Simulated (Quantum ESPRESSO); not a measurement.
# Rh: Eliashberg function

Rhodium (Rh, space group Fm3̄m, No. 225); a = 3.757 Å. Computed with LDA in Quantum ESPRESSO: phonons by linear response on 4 × 4 × 4 wavevectors, at the computed lattice constants.

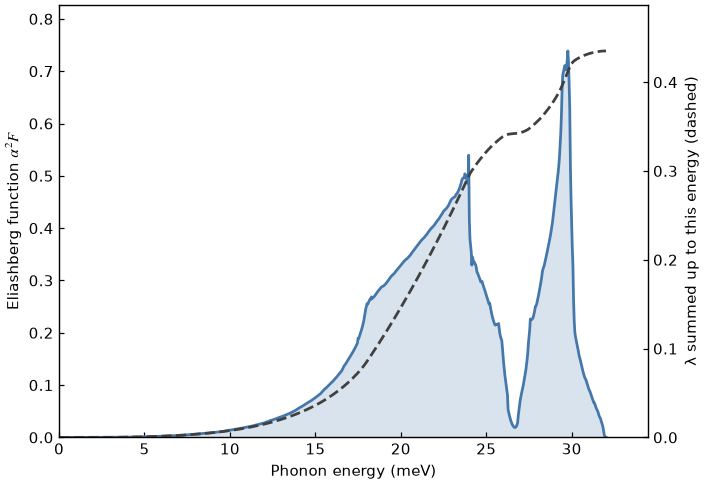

α²F counts the phonons at each energy, weighted by how strongly they scatter electrons at the Fermi level; λ is twice the integral of α²F(ω)/ω. The dashed line ends at λ = 0.44. Half of it comes from phonons under 22.0 meV, although α²F peaks at 29.8 meV: each phonon counts with one over its energy. The logarithmic mean of the phonon energies, weighted by the coupling, is 21.3 meV. With μ* = 0.1 for the Coulomb repulsion the Allen–Dynes formula turns these numbers into a superconducting transition near 2 K, an estimate that depends strongly on λ and μ*.

Wall times in the study that this comes from, which may hold more runs than are used here (LDA, Rh, 1 atom, k-mesh 16×16×16, cutoff 88 Ry, q-mesh 4×4×4), on shared hosts:

| program | run | hardware | wall time |
| --- | --- | --- | --- |
| Quantum ESPRESSO's ph.x | phonons by linear response | 4 MPI ranks of Arm Neoverse V2 | 53 min |
| Quantum ESPRESSO's matdyn.x | phonon density of states, Eliashberg function | 1 thread of Arm Neoverse V2 | 36 s |

Each time is that of one step. Some steps read the files of earlier runs, which need not all be listed here.

[This study's Quantum ESPRESSO runs used version 7.5.]
